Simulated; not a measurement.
# How the atoms of ZnS vibrate

Wurtzite-2H (ZnS) in the hexagonal space group P6₃mc, with a = 3.738 Å and c = 6.142 Å. The arrows show how the atoms move in three of the vibrations at the zone centre; half a period later all arrows turn round. Modes computed with LDA by linear response (a plane-wave cutoff of 420 eV and 9 × 9 × 4 k-points), at the computed lattice constants.

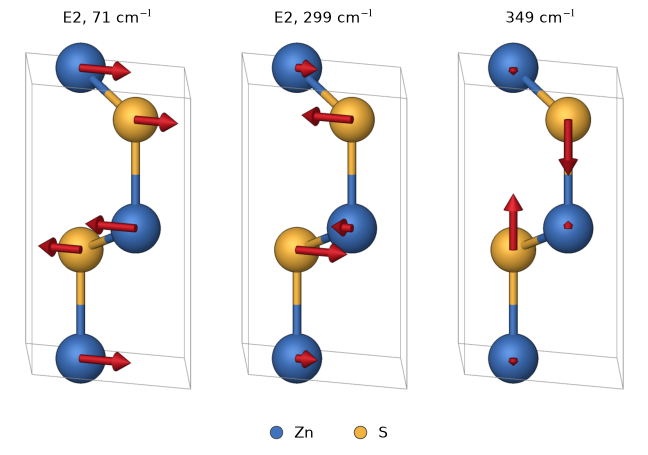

- The E2 mode at 71 cm⁻¹ is twofold, so the motion can also point elsewhere; in it Zn has 74 % of the kinetic energy. It absorbs no infrared light.
- The E2 mode at 299 cm⁻¹ is twofold, so the motion can also point elsewhere; in it S has 74 % of the kinetic energy. It absorbs no infrared light.
- The mode at 349 cm⁻¹: S has 96 % of the kinetic energy. It absorbs no infrared light.

Measured cost: 71 s on 4 threads of Arm Neoverse V1, shared host (DFPT phonons, LDA, ZnS, 4 atoms, k-mesh 9×9×4, cutoff 420 eV).
